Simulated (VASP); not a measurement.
# Bands of CdF₂ along high-symmetry lines by LDA, PBE and r²SCAN

CdF₂ in the cubic space group Fm3̄m; a = 5.388 Å. The same cell and path were run with LDA, PBE and r²SCAN in VASP. Each set has its zero at its own valence-band top.

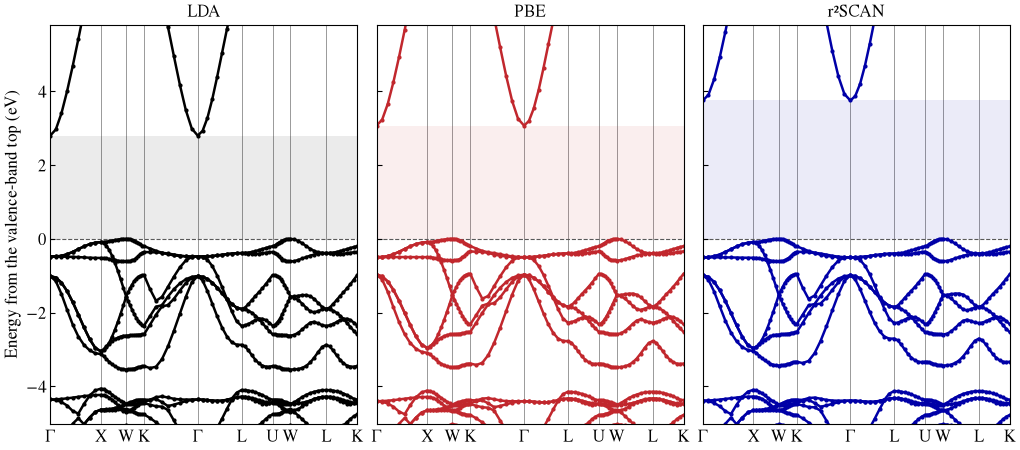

| functional | gap on the path (eV) | smallest vertical gap (eV) | valence top | conduction bottom |
| --- | --- | --- | --- | --- |
| LDA | 2.80 | 3.28 | W | Γ |
| PBE | 3.07 | 3.57 | W | Γ |
| r²SCAN | 3.75 | 4.25 | W | Γ |

r²SCAN gives the widest gap on this path, 3.75 eV, and LDA the narrowest, 2.80 eV: 0.95 eV apart. Both band edges stay at the same points. Spin–orbit coupling isn't included.

Values given without a source come from calculations.

Measured cost of the runs behind these results (VASP, SCF and bands, CdF2, 3 atoms, k-mesh 8×8×8, cutoff 460 eV), all on 4 MPI ranks of Intel Xeon 6975P-C (Granite Rapids), shared host:

| level | wall time |
| --- | --- |
| LDA | 8.2 s |
| PBE | 9.2 s |
| r2SCAN | 35 s |
